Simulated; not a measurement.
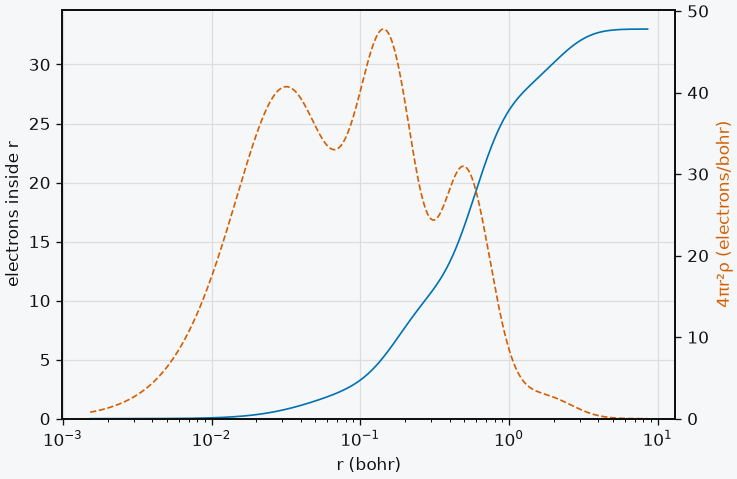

Atomic arsenic (As) in the configuration [Ar] 3d10 4s2 4p3 (high spin). Method: scalar-relativistic Kohn-Sham, exchange-only r2SCAN, spin-polarised, spherical densities, finite nucleus; computed with the in-house radial solver.

```
Z 33
configuration [Ar] 3d10 4s2 4p3 5s0 4d0
relativity scalar-relativistic
functional r2scan,
spin polarised
nucleus finite rms 4.0968 fm
c 137.035999084
```

Launched within a batch that task.json describes:
```bash
python run_ks.py task.json out
```

The plot shows the number of electrons inside radius r (solid) and the radial density 4πr²ρ (dashed).

Q: Read the plot.

Answer: The count levels off at 33 electrons. Half of them lie within 0.507 bohr, 90 % within 1.84 bohr and 99 % within 3.91 bohr. The radial density has minima at 0.0672 and 0.312 bohr, where the count stands at 2.1 and 11.0; these part the shells that the density resolves.

Cost: the run behind this took 0.16 s on one thread of Arm Neoverse V2. The host was shared with other jobs, which can slow a run.
